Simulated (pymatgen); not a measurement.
# X-ray and neutron powder patterns of KZnF₃

KZnF₃ (space group Pm3̄m, No. 221); a = 4.050 Å. The two patterns below are simulations from the same structure, for X-rays of 1.39222 Å and neutrons of 2.41 Å (without magnetic scattering). The axis d doesn’t depend on the wavelength, so lines of the same planes stand at the same place.

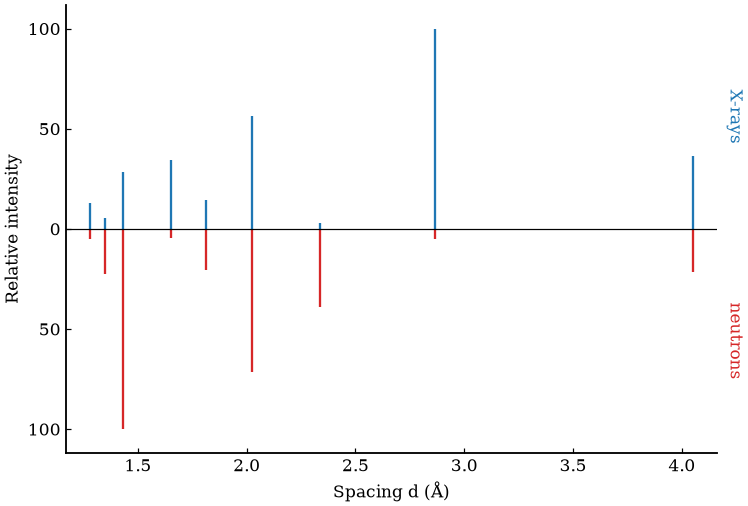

In the range that both cover, (110) (d = 2.864 Å) is the strongest line with X-rays and (220) (d = 1.432 Å) with neutrons. (220) goes from 28 % with X-rays to 100 % with neutrons. (110) goes from 100 % with X-rays to 5 % with neutrons. X-rays scatter from electrons, so Zn with 30 of them outweighs F with 9, and the atoms' scattering falls off towards small d. Neutrons scatter from nuclei, without such a fall-off, and with scattering lengths that have nothing to do with the number of electrons: 5.7 fm for Zn, 3.7 fm for K and 5.7 fm for F. The X-ray pattern was computed with B factors of 0.8 to 1.0 Å², the neutron pattern with a B factor of 0.5 Å². Both patterns are scaled to their strongest line in the range shown; lines under about 1 % are missing.

Run times and hardware (pymatgen, KZnF3), all on 1 thread of Arm Neoverse V1, shared host:

| run | wall time |
| --- | --- |
| X-ray powder pattern | 1.6 s |
| neutron powder pattern | 1.6 s |
